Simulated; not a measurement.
# AlPt: lattice vibrations and screening, part 2 of 2

This session takes AlPt and sets out to relax the cell, relax to small forces and stress and compute the phonons at Γ and, if it has a gap, its response to an electric field.

DFT PBE, scalar-relativistic, plane waves, PAW. The steps go on from the part before.

## (4) Tight relaxation for the response runs, with the smearing for a metal

The response runs start from a cell at rest, found with their own mesh and filling of the bands.

input.yaml reads:

```yaml
crystal:
  lattice:
    - [4.9171904943, 0.0, 0.0]
    - [0.0, 4.9171904943, 0.0]
    - [0.0, 0.0, 4.9171904943]
  atoms:
    - { symbol: Al, position: [0.8441516984, 0.8441516984, 0.8441516984] }
    - { symbol: Al, position: [0.6558483016, 0.1558483016, 0.3441516984] }
    - { symbol: Al, position: [0.3441516984, 0.6558483016, 0.1558483016] }
    - { symbol: Al, position: [0.1558483016, 0.3441516984, 0.6558483016] }
    - { symbol: Pt, position: [0.1550970572, 0.1550970572, 0.1550970572] }
    - { symbol: Pt, position: [0.3449029428, 0.8449029428, 0.6550970572] }
    - { symbol: Pt, position: [0.6550970572, 0.3449029428, 0.8449029428] }
    - { symbol: Pt, position: [0.8449029428, 0.6550970572, 0.3449029428] }
basis:
  ecutwfc: 420
kpoints:
  mp_grid: { grid: [4, 4, 4] }
hamiltonian:
  xc: pbe
scf:
  occupations: { method: fermi_dirac, width: 0.15 }
output:
  forces: true
  stress: true
  eigenvalues: true
relax:
  adjacent_minimum: "off"
  f_tol: 0.001
  max_steps: 60
  cell: { stress_tol: 0.01 }
```

Command:

```
$ dft run input.yaml --threads 1 --pin off --max-ram 2560MiB --backend cpu --events-out ev --progress --plain --runs-dir out
```

What it wrote:

```text
Warning: RAYON_NUM_THREADS=1 ignored (pool sized by the plan → 1); use --threads N
band count auto-derived: 52 (N_el = 84.0; filled up to band 42; 51 by the electrons, moments and atoms)
[... 9 set-up lines as earlier in the session ...]
Crystal: 8 atoms, lattice volume = 118.892 Å³
Basis set: ecut = 420 eV, 2325 PW (Γ), exchange–correlation on 72×72×72 points (8 copies of the dense FFT grid, shifted against one another)
Bands: 52, of which v1, the nominal top of the filled ones, is band 42 counted from 1 (41 counted from 0)
[... 2 set-up lines as earlier in the session ...]
k-points: 11 of 64 (time reversal used)
[... 8 set-up lines as earlier in the session ...]
SCF iter   1: F=—  HF=-52250.450424 eV  |F-HF|=—  |Δ(HF+E_count)|=         —  Δρ=4.67e-3  dr2=1.97e-2  ethr=1.77e-3  ⟨swp⟩=7.3  Hψ=2324  notcnv=0  defer=5
preconditioner: auto → Resta (q_TF=auto, 2.575 Å⁻¹)  ε∞=10.1  [insulator: Δε(μ)=0.499 eV  Ē_g=8.147 eV  σ=0.150 eV  W_gap=0.62  n_scr=32 (ndim 8)  ℏωp=24.6 eV  f_vac=0.000  D(μ)=1.13/eV (n_scr^D=6)  ε∞_Penn≈10.1]
SCF iter   2: F=—  HF=-52250.449698 eV  |F-HF|=—  |Δ(HF+E_count)|=   7.26e-4  Δρ=2.37e-3  dr2=3.74e-3  ethr=2.34e-5  ⟨swp⟩=1.5  Hψ=678  notcnv=0  defer=5
SCF iter   3: F=—  HF=-52250.449882 eV  |F-HF|=—  |Δ(HF+E_count)|=   1.84e-4  Δρ=5.00e-4  dr2=1.84e-4  ethr=4.45e-6  ⟨swp⟩=2.5  Hψ=862  notcnv=0  defer=5
SCF iter   4: F=—  HF=-52250.449884 eV  |F-HF|=—  |Δ(HF+E_count)|=   1.46e-6  Δρ=6.23e-5  dr2=2.52e-6  ethr=2.20e-7  ⟨swp⟩=2.5  Hψ=852  notcnv=0  defer=5
SCF iter   5: F=—  HF=-52250.449694 eV  |F-HF|=—  |Δ(HF+E_count)|=   1.89e-4  Δρ=8.73e-6  dr2=7.97e-8  ethr=1.19e-10  ⟨swp⟩=5.9  Hψ=2588  notcnv=0
SCF iter   6: F=-52250.449694 eV  HF=-52250.449694 eV  |F-HF|=2.91e-10  |Δ(HF+E_count)|=   1.32e-8  Δρ=1.51e-6  dr2=2.09e-9  ethr=9.49e-11  ⟨swp⟩=2.0  Hψ=1660  notcnv=0
SCF 1 converged in 6 iterations: F = -52250.449694 eV  dr2 = 2.09e-9
relax step   1: F+E_penalty+E_count = -52250.44969441 eV  Δ(F+E_penalty+E_count) = +0.000e0 eV  max|allowed force component| = 1.120e-3 eV/Å  Δτ_max = 0.0000 Å  P = +0.065 GPa  Ω = 118.892 Å³  (6 SCF iters, dr2 threshold 1.00e-7 eV, accepted)
Crystal: 8 atoms, lattice volume = 118.960 Å³
[... 2 set-up lines as earlier in the session ...]
iter 1 solved again at ethr=9.82e-9 eV; its pass at ethr=3.10e-3 eV (dr2=8.25e-6 eV) is discarded
SCF iter   1: F=—  HF=-52250.449845 eV  |F-HF|=—  |Δ(HF+E_count)|=         —  Δρ=7.45e-5  dr2=1.02e-5  ethr=9.82e-9  ⟨swp⟩=2.4  Hψ=2384  notcnv=0
preconditioner: auto → Resta (q_TF=auto, 2.575 Å⁻¹)  ε∞=10.1  [insulator: Δε(μ)=0.500 eV  Ē_g=8.130 eV  σ=0.150 eV  W_gap=0.63  n_scr=32 (ndim 8)  ℏωp=24.6 eV  f_vac=0.000  D(μ)=1.13/eV (n_scr^D=6)  ε∞_Penn≈10.1]
SCF iter   2: F=—  HF=-52250.449673 eV  |F-HF|=—  |Δ(HF+E_count)|=   1.72e-4  Δρ=3.75e-5  dr2=2.46e-6  ethr=9.82e-9  ⟨swp⟩=2.1  Hψ=865  notcnv=0
SCF iter   3: F=—  HF=-52250.449672 eV  |F-HF|=—  |Δ(HF+E_count)|=   5.97e-7  Δρ=5.91e-6  dr2=4.21e-8  ethr=2.93e-9  ⟨swp⟩=2.0  Hψ=764  notcnv=0
iter 4 did not close the SCF: its close was put off for the readings that it lacked (scf_convergence_deferred on its scf_iter line)
SCF iter   4: F=-52250.449672 eV  HF=-52250.449672 eV  |F-HF|=1.45e-9  |Δ(HF+E_count)|=   1.05e-8  Δρ=1.07e-6  dr2=2.33e-9  ethr=5.01e-11  ⟨swp⟩=2.4  Hψ=940  notcnv=0
iter 5 did not close the SCF: its close was put off for the readings that it lacked (scf_convergence_deferred on its scf_iter line)
SCF iter   5: F=-52250.449672 eV  HF=-52250.449672 eV  |F-HF|=6.55e-11  |Δ(HF+E_count)|=  5.17e-10  Δρ=2.56e-7  dr2=6.22e-11  ethr=2.78e-12  ⟨swp⟩=2.0  Hψ=833  notcnv=0
SCF iter   6: F=-52250.449672 eV  HF=-52250.449672 eV  |F-HF|=0.00e0  |Δ(HF+E_count)|=  3.64e-11  Δρ=5.13e-8  dr2=2.56e-12  ethr=1.00e-12  ⟨swp⟩=1.0  Hψ=1188  notcnv=0
SCF 2 converged in 6 iterations: F = -52250.449672 eV  dr2 = 2.56e-12
relax step   2: F+E_penalty+E_count = -52250.44967224 eV  Δ(F+E_penalty+E_count) = +2.217e-5 eV  max|allowed force component| = 2.012e-4 eV/Å  Δτ_max = 0.0002 Å  P = -0.042 GPa  Ω = 118.960 Å³  energy of the carried Pulay correction = -2.805e-5 eV  (6 SCF iters, dr2 threshold 1.07e-8 eV, accepted)
Crystal: 8 atoms, lattice volume = 118.934 Å³
iter 1 solved again at ethr=1.71e-9 eV; its pass at ethr=3.10e-3 eV (dr2=1.44e-6 eV) is discarded
SCF iter   1: F=—  HF=-52250.449857 eV  |F-HF|=—  |Δ(HF+E_count)|=         —  Δρ=3.03e-5  dr2=1.74e-6  ethr=1.71e-9  ⟨swp⟩=2.5  Hψ=2373  notcnv=0
preconditioner: auto → Resta (q_TF=auto, 2.575 Å⁻¹)  ε∞=10.1  [insulator: Δε(μ)=0.501 eV  Ē_g=8.131 eV  σ=0.150 eV  W_gap=0.63  n_scr=32 (ndim 8)  ℏωp=24.6 eV  f_vac=0.000  D(μ)=1.13/eV (n_scr^D=6)  ε∞_Penn≈10.1]
SCF iter   2: F=—  HF=-52250.449687 eV  |F-HF|=—  |Δ(HF+E_count)|=   1.70e-4  Δρ=1.32e-5  dr2=3.00e-7  ethr=1.71e-9  ⟨swp⟩=2.0  Hψ=863  notcnv=0
SCF iter   3: F=—  HF=-52250.449687 eV  |F-HF|=—  |Δ(HF+E_count)|=   7.10e-8  Δρ=3.16e-6  dr2=1.49e-8  ethr=3.57e-10  ⟨swp⟩=2.2  Hψ=820  notcnv=0
iter 4 did not close the SCF: its close was put off for the readings that it lacked (scf_convergence_deferred on its scf_iter line)
SCF iter   4: F=-52250.449687 eV  HF=-52250.449687 eV  |F-HF|=1.16e-10  |Δ(HF+E_count)|=   3.54e-9  Δρ=4.49e-7  dr2=2.48e-10  ethr=1.77e-11  ⟨swp⟩=2.1  Hψ=837  notcnv=0
iter 5 did not close the SCF: its close was put off for the readings that it lacked (scf_convergence_deferred on its scf_iter line)
SCF iter   5: F=-52250.449687 eV  HF=-52250.449687 eV  |F-HF|=1.46e-11  |Δ(HF+E_count)|=  5.09e-11  Δρ=1.15e-7  dr2=2.35e-11  ethr=1.00e-12  ⟨swp⟩=1.0  Hψ=572  notcnv=0
SCF iter   6: F=-52250.449687 eV  HF=-52250.449687 eV  |F-HF|=2.91e-11  |Δ(HF+E_count)|=  2.91e-11  Δρ=2.40e-8  dr2=5.69e-13  ethr=1.00e-12  ⟨swp⟩=1.0  Hψ=1188  notcnv=0
SCF 3 converged in 6 iterations: F = -52250.449687 eV  dr2 = 5.69e-13
relax step   3: F+E_penalty+E_count = -52250.44968670 eV  Δ(F+E_penalty+E_count) = -1.446e-5 eV  max|allowed force component| = 2.385e-4 eV/Å  Δτ_max = 0.0000 Å  P = -0.001 GPa  Ω = 118.934 Å³  energy of the carried Pulay correction = -1.719e-5 eV  (6 SCF iters, dr2 threshold 4.44e-9 eV, accepted)
[... 1 set-up line as earlier in the session ...]
iter 1 solved again at ethr=8.73e-8 eV; its pass at ethr=3.10e-3 eV (dr2=7.34e-5 eV) is discarded
SCF iter   1: F=—  HF=-52250.449863 eV  |F-HF|=—  |Δ(HF+E_count)|=         —  Δρ=2.70e-6  dr2=9.10e-9  ethr=8.73e-8  ⟨swp⟩=3.0  Hψ=3657  notcnv=0
eigensolver tolerance schedule: the retry pair's looser diagonalisation over-reported the residual by 8060.59 of it (diagonalisation noise at 0.29 of the residual, at the tolerance the schedule requests for it); recorded, not acted on — ethr = c·dr2/N_el stays at c = 1.0e-1
SCF iter   2: F=—  HF=-52250.449687 eV  |F-HF|=—  |Δ(HF+E_count)|=   1.76e-4  Δρ=1.26e-6  dr2=1.99e-9  ethr=1.08e-11  ⟨swp⟩=3.0  Hψ=1330  notcnv=0
SCF iter   3: F=—  HF=-52250.449687 eV  |F-HF|=—  |Δ(HF+E_count)|=  6.55e-11  Δρ=8.34e-7  dr2=8.55e-10  ethr=2.36e-12  ⟨swp⟩=1.0  Hψ=572  notcnv=0
SCF iter   4: F=—  HF=-52250.449687 eV  |F-HF|=—  |Δ(HF+E_count)|=  2.91e-11  Δρ=4.52e-7  dr2=2.49e-10  ethr=1.02e-12  ⟨swp⟩=1.0  Hψ=572  notcnv=0
SCF iter   5: F=—  HF=-52250.449687 eV  |F-HF|=—  |Δ(HF+E_count)|=  2.18e-11  Δρ=3.38e-7  dr2=1.42e-10  ethr=1.00e-12  ⟨swp⟩=1.0  Hψ=572  notcnv=0
SCF iter   6: F=—  HF=-52250.449687 eV  |F-HF|=—  |Δ(HF+E_count)|=  2.18e-11  Δρ=2.69e-7  dr2=9.03e-11  ethr=1.00e-12  ⟨swp⟩=1.0  Hψ=572  notcnv=0
SCF iter   7: F=—  HF=-52250.449687 eV  |F-HF|=—  |Δ(HF+E_count)|=  7.28e-12  Δρ=2.13e-7  dr2=5.69e-11  ethr=1.00e-12  ⟨swp⟩=1.0  Hψ=572  notcnv=0
SCF iter   8: F=—  HF=-52250.449687 eV  |F-HF|=—  |Δ(HF+E_count)|=    0.00e0  Δρ=1.39e-7  dr2=2.44e-11  ethr=1.00e-12  ⟨swp⟩=1.0  Hψ=572  notcnv=0
SCF iter   9: F=—  HF=-52250.449687 eV  |F-HF|=—  |Δ(HF+E_count)|=  3.64e-11  Δρ=8.51e-8  dr2=9.12e-12  ethr=1.00e-12  ⟨swp⟩=1.0  Hψ=572  notcnv=0
iter 10 did not close the SCF: its close was put off for the readings that it lacked (scf_convergence_deferred on its scf_iter line)
SCF iter  10: F=-52250.449687 eV  HF=-52250.449687 eV  |F-HF|=1.46e-11  |Δ(HF+E_count)|=  4.37e-11  Δρ=2.12e-9  dr2=4.78e-15  ethr=1.00e-12  ⟨swp⟩=1.0  Hψ=572  notcnv=0
iter 11 did not close the SCF: its close was put off for the readings that it lacked (scf_convergence_deferred on its scf_iter line)
SCF iter  11: F=-52250.449687 eV  HF=-52250.449687 eV  |F-HF|=7.28e-12  |Δ(HF+E_count)|=  1.46e-11  Δρ=1.25e-9  dr2=1.37e-15  ethr=1.00e-12  ⟨swp⟩=1.0  Hψ=572  notcnv=0
iter 12 did not close the SCF: its close was put off for the readings that it lacked (scf_convergence_deferred on its scf_iter line)
SCF iter  12: F=-52250.449687 eV  HF=-52250.449687 eV  |F-HF|=2.91e-11  |Δ(HF+E_count)|=  1.46e-11  Δρ=6.90e-10  dr2=6.51e-16  ethr=1.00e-12  ⟨swp⟩=1.0  Hψ=572  notcnv=0
iter 13 did not close the SCF: its close was put off for the readings that it lacked (scf_convergence_deferred on its scf_iter line)
SCF iter  13: F=-52250.449687 eV  HF=-52250.449687 eV  |F-HF|=3.64e-11  |Δ(HF+E_count)|=  1.46e-11  Δρ=1.37e-10  dr2=1.86e-17  ethr=1.00e-12  ⟨swp⟩=1.0  Hψ=572  notcnv=0
SCF iter  14: F=-52250.449687 eV  HF=-52250.449687 eV  |F-HF|=0.00e0  |Δ(HF+E_count)|=  2.91e-11  Δρ=2.12e-11  dr2=7.80e-19  ethr=1.00e-12  ⟨swp⟩=1.0  Hψ=1188  notcnv=0
SCF 4 converged in 14 iterations: F = -52250.449687 eV  dr2 = 7.80e-19
relax step   4: F+E_penalty+E_count = -52250.44968670 eV  Δ(F+E_penalty+E_count) = +1.455e-11 eV  max|allowed force component| = 2.385e-4 eV/Å  Δτ_max = 0.0000 Å  P = -0.001 GPa  Ω = 118.934 Å³  stress off target by 6.65e-4 GPa  SCF on the basis re-selected at this cell (its energy is not comparable with the rows above)  (14 SCF iters)
basis re-selected at this cell: Δ(F+E_penalty+E_count) = +1.455e-11 eV, ΔP = +0.000 GPa vs the last step (what re-selecting the basis moved, of the pressure what is left beyond the Pulay correction that the steps carried, after the strain that the cell walked since its last selection, with what the two solves' SCF thresholds leave and, on support functions, any second-order correction that the steps lacked; it is no measure of the basis error at this ecutwfc). This SCF's stress stands 6.65e-4 GPa from its target on what of the cell is left free (relax.cell.stress_tol is 1.00e-2 GPa) and its largest allowed force component is 2.39e-4 eV/Å (relax.f_tol is 1.00e-3 eV/Å): within both
SCF converged after 14 iterations
Free energy (F): -52250.449687 eV
Harris-Foulkes:  -52250.449687 eV  (|F-HF|=0.00e0)
Internal energy: -52250.357494 eV  (E = F + TS)
E sigma→0 (E₀):  -52250.403590 eV
Entropy (-TS):   -0.092192 eV (-11.524 meV/atom)
Fermi energy:    16.422331 eV
--- Per-component energies (eV) ---
  E_band       = -902.659411
  E_kinetic    = 2655.510046
  E_local      = -8789.558537  (includes V_loc(G=0)·N_el)
  E_nonlocal   = 833.559786
  E_hartree    = 3452.396296
  E_xc         = -1213.834604
  E_vxc        = -1337.609274  (∫ρ·V_xc dr)
  E_paw        = -39685.188014  (= ΣΔE_a)
  E_vpaw       = -1169.354847  (= ΣTr[D̂ρ^β])
  E_aug_tail   = 0.000822  (compensation charges beyond the density's cutoff)
  E_ewald      = -9503.243289
  E_smearing   = -0.092192  (= −TS)
  E_closure    = -0.000000  (closes the sum)
  Σ components = -52250.449687   (vs F -52250.449687, Δ=0.00e0)
--- Forces (eV/Å), atoms counted from 1 ---
  atom   1  Al     0.00023855     0.00023855     0.00023855
  atom   2  Al    -0.00023855    -0.00023855     0.00023855
  atom   3  Al     0.00023855    -0.00023855    -0.00023855
  atom   4  Al    -0.00023855     0.00023855    -0.00023855
  atom   5  Pt    -0.00018353    -0.00018353    -0.00018353
  atom   6  Pt     0.00018353     0.00018353    -0.00018353
  atom   7  Pt    -0.00018353     0.00018353     0.00018353
  atom   8  Pt     0.00018353    -0.00018353     0.00018353
  max |Σ_I F_I| component: 7.29e-17 eV/Å
--- Stress (GPa, compression-positive) ---
       -0.000665      -0.000000      -0.000000
        0.000000      -0.000665      -0.000000
       -0.000000      -0.000000      -0.000665
  P = ⅓ Tr σ = -0.0007 GPa (-0.007 kbar)
--- Band table (eV; the first three rows and the last of 11) ---
  k-point 0: bands = ["-82.2979", "-82.2925", "-82.2925", "-82.2925", "-36.5991", "-36.5991", "-36.5991", "-36.5489", "-36.5489", "-36.5489", "-36.5472", "-36.5039", "-36.5039", "-36.4820", "-36.4820", "-36.4820", "5.2901", "9.5283", "9.5283", "9.5283", "10.9998", "10.9998", "10.9998", "11.4738", "11.4738", "11.4738", "11.8587", "12.3124", "12.3124", "12.3344", "12.3344", "12.3344", "13.2682", "13.2682", "13.2682", "14.2627", "14.2627", "14.5832", "14.5832", "14.5832", "16.0513", "16.0513", "16.0513", "20.3633", "20.3633", "20.3633", "20.5522", "20.5522", "20.7767", "21.2532", "21.2532", "21.2532"]
  k-point 1: bands = ["-82.2973", "-82.2939", "-82.2923", "-82.2918", "-36.6060", "-36.6016", "-36.5856", "-36.5615", "-36.5569", "-36.5513", "-36.5280", "-36.5018", "-36.4974", "-36.4872", "-36.4860", "-36.4821", "5.7361", "8.6215", "9.6223", "9.7287", "10.6351", "10.8505", "11.2423", "11.3820", "11.4123", "11.7453", "11.7753", "12.0111", "12.0329", "12.4496", "12.5520", "12.9337", "13.1159", "13.3292", "13.7539", "13.8836", "14.0736", "14.0947", "14.6856", "14.8671", "15.7040", "15.8541", "17.6874", "18.8052", "18.9159", "19.3340", "19.3921", "20.5020", "21.0149", "21.2620", "21.5857", "22.8301"]
  k-point 2: bands = ["-82.2958", "-82.2958", "-82.2919", "-82.2919", "-36.6058", "-36.6058", "-36.5703", "-36.5703", "-36.5606", "-36.5606", "-36.5074", "-36.5074", "-36.4913", "-36.4913", "-36.4875", "-36.4875", "6.9870", "6.9870", "9.7383", "9.7383", "10.5877", "10.5877", "11.4070", "11.4070", "11.6412", "11.6412", "11.8040", "11.8040", "12.4377", "12.4377", "13.0147", "13.0147", "13.0299", "13.0299", "13.7875", "13.7875", "14.0228", "14.0228", "14.8040", "14.8040", "15.6197", "15.6197", "17.4658", "17.4658", "18.8787", "18.8787", "20.7005", "20.7005", "21.7336", "21.7336", "22.2018", "22.2018"]
  k-point 10: bands = ["-82.2938", "-82.2938", "-82.2938", "-82.2938", "-36.5946", "-36.5946", "-36.5946", "-36.5946", "-36.5338", "-36.5338", "-36.5338", "-36.5338", "-36.4832", "-36.4832", "-36.4832", "-36.4832", "9.0846", "9.0846", "9.0846", "9.0846", "10.3834", "10.3834", "10.3834", "10.3834", "11.6059", "11.6059", "11.6059", "11.6059", "12.0647", "12.0647", "12.0647", "12.0647", "13.6494", "13.6494", "13.6494", "13.6494", "13.8531", "13.8531", "13.8531", "13.8531", "15.4748", "15.4748", "15.4748", "15.4748", "22.6885", "22.6885", "22.6885", "22.6885", "23.3194", "23.3194", "23.3194", "23.3194"]
--- Relaxed structure (3 steps of the walk, 3 accepted, 1 SCFs on fresh bases) ---
  F+E_penalty+E_count = -52250.44968670 eV   max|allowed force component| = 2.385e-4 eV/Å   (the final SCF, on the basis selected at the relaxed cell)
  cell:  # Å, volume = 118.9338 Å³
    - [4.917772098472803, -1.3160521286646113e-33, 2.407412430484045e-34]
    - [-1.3160521286646113e-33, 4.917772098472803, 2.4876595115001794e-34]
    - [2.407412430484045e-34, 2.4876595115001794e-34, 4.917772098472803]
  atoms:
    - { symbol: Al, position: [0.8441701096404612, 0.8441701096404612, 0.8441701096404612] }
    - { symbol: Al, position: [0.655829890359539, 0.15582989035953893, 0.344170109640461] }
    - { symbol: Al, position: [0.344170109640461, 0.655829890359539, 0.15582989035953893] }
    - { symbol: Al, position: [0.15582989035953893, 0.344170109640461, 0.655829890359539] }
    - { symbol: Pt, position: [0.15508535184936248, 0.15508535184936248, 0.15508535184936248] }
    - { symbol: Pt, position: [0.3449146481506375, 0.8449146481506373, 0.6550853518493626] }
    - { symbol: Pt, position: [0.6550853518493626, 0.3449146481506375, 0.8449146481506373] }
    - { symbol: Pt, position: [0.8449146481506373, 0.6550853518493626, 0.3449146481506375] }
```

It took 32 s on 1 thread of Intel Xeon at 2.70GHz, shared host; peak memory 0.39 GiB.

The steps of the relaxation:

```
step  E - E(step 1) (eV/cell)  largest force component (eV/Å)  pressure (GPa)  volume (Å³)
   1                   0.0000                          0.0011            0.07       118.89
   2                   0.0000                          0.0002           -0.04       118.96
   3                   0.0000                          0.0002            0.00       118.93
   4                   0.0000                          0.0002            0.00       118.93
```

Step 1 is the start. Step 4 repeats the geometry before it on a plane-wave basis chosen anew for that cell, so its energy need not be comparable with the rows above.

|  | before | after | change |
| --- | --- | --- | --- |
| a (Å) | 4.917 | 4.918 | 0.0 % |
| b (Å) | 4.917 | 4.918 | 0.0 % |
| c (Å) | 4.917 | 4.918 | 0.0 % |
| volume (Å³/atom) | 14.86 | 14.87 | 0.0 % |
| shortest distance (Å) | 2.625 | 2.625 | 0.0 % |
| space group (0.01 Å) | P2_13 | P2_13 | same |

Forces and stress were held to the start's 12 operations: a distortion of lower symmetry was not tested.

## (5) Zone-centre modes

input.yaml reads:

```yaml
crystal:
  lattice:
    - [4.9177720985, 0.0, 0.0]
    - [0.0, 4.9177720985, 0.0]
    - [0.0, 0.0, 4.9177720985]
  atoms:
    - { symbol: Al, position: [0.8441701096, 0.8441701096, 0.8441701096] }
    - { symbol: Al, position: [0.6558298904, 0.1558298904, 0.3441701096] }
    - { symbol: Al, position: [0.3441701096, 0.6558298904, 0.1558298904] }
    - { symbol: Al, position: [0.1558298904, 0.3441701096, 0.6558298904] }
    - { symbol: Pt, position: [0.1550853518, 0.1550853518, 0.1550853518] }
    - { symbol: Pt, position: [0.3449146482, 0.8449146482, 0.6550853518] }
    - { symbol: Pt, position: [0.6550853518, 0.3449146482, 0.8449146482] }
    - { symbol: Pt, position: [0.8449146482, 0.6550853518, 0.3449146482] }
basis:
  ecutwfc: 420
kpoints:
  mp_grid: { grid: [4, 4, 4] }
hamiltonian:
  xc: pbe
scf:
  occupations: { method: fermi_dirac, width: 0.15 }
output:
  eigenvalues: true
phonons:
  method: dfpt
  eigenvectors: true
```

Command:

```
$ dft run input.yaml --threads 1 --pin off --max-ram 2560MiB --backend cpu --events-out ev --progress --plain --runs-dir out
```

What it wrote, shortened:

```text
Warning: RAYON_NUM_THREADS=1 ignored (pool sized by the plan → 1); use --threads N
band count auto-derived: 52 (N_el = 84.0; filled up to band 42; 51 by the electrons, moments and atoms)
[...]
[... 4 set-up lines as earlier in the session ...]
[...]
Crystal: 8 atoms, lattice volume = 118.934 Å³
[...]
  ASR residual: 1.127e-4 → 0.000e0 eV/Å²; symmetrization residual: 3.237e-6 eV/Å²
  ASR residual per site (eV/Å²): 4.63e-6 4.63e-6 4.63e-6 4.63e-6 1.13e-4 1.13e-4 1.13e-4 1.13e-4
  Γ frequencies (cm⁻¹): 0.00 0.00 0.00 90.95 101.83 101.83 102.13 102.13 102.13 116.90 116.90 116.90 242.53 242.53 242.53 252.89 252.89 287.00 291.04 291.04 291.04 325.70 325.70 325.70
  non-analytic LO–TO correction: not included (Born effective charges unavailable; polar crystals: no LO–TO splitting at Γ)
```

It took 79 s on 1 thread of Intel Xeon at 2.70GHz, shared host; peak memory 0.98 GiB.

Optical levels at the zone centre, without the three acoustic modes (i: imaginary):

| cm⁻¹ | modes |
| --- | --- |
| 91 | 1 |
| 102 | 2 |
| 102 | 3 |
| 117 | 3 |
| 243 | 3 |
| 253 | 2 |
| 287 | 1 |
| 291 | 3 |
| 326 | 3 |

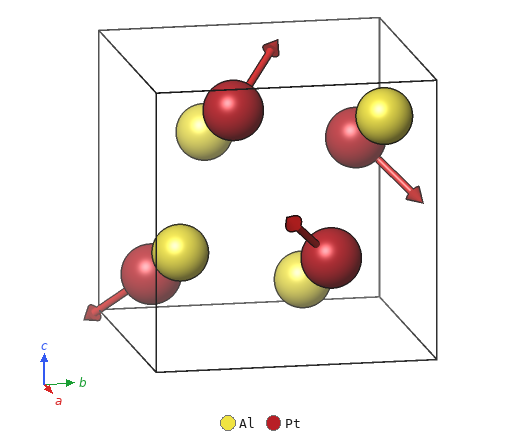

Displacements in the lowest optical mode (91 cm⁻¹), as red arrows in proportion to each atom's move.

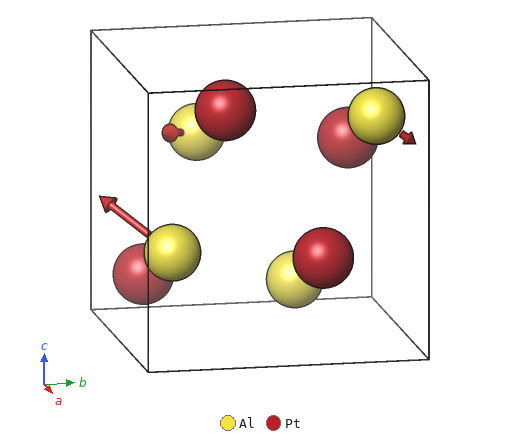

Displacements in the highest mode (326 cm⁻¹), as red arrows in proportion to each atom's move. It is one member of a degenerate level, so its direction within the level is arbitrary.

## (6) Summary of results

This closing draws on all 2 parts. Changes of volume or cell count from the first structure of part 1.

| quantity | value |
| --- | --- |
| relaxed cell | a = 4.918 Å, b = 4.918 Å, c = 4.918 Å, α = 90.00°, β = 90.00°, γ = 90.00° |
| space group (0.01 Å) | P2_13 (No. 198) |
| volume | 14.87 Å³/atom |
| formation energy (elements from runs with the same settings, not shown) | -1.04 eV/atom |
| optical modes at Γ | 91 to 326 cm⁻¹ |

The cell grew by 2.4 % in volume on relaxing. All optical modes at Γ are real, so no distortion that keeps the cell lowers the energy to second order; that says nothing of other wave vectors. Spin-orbit coupling is left out for Pt. In a metal such response values depend on mesh and smearing, which were not converged here.
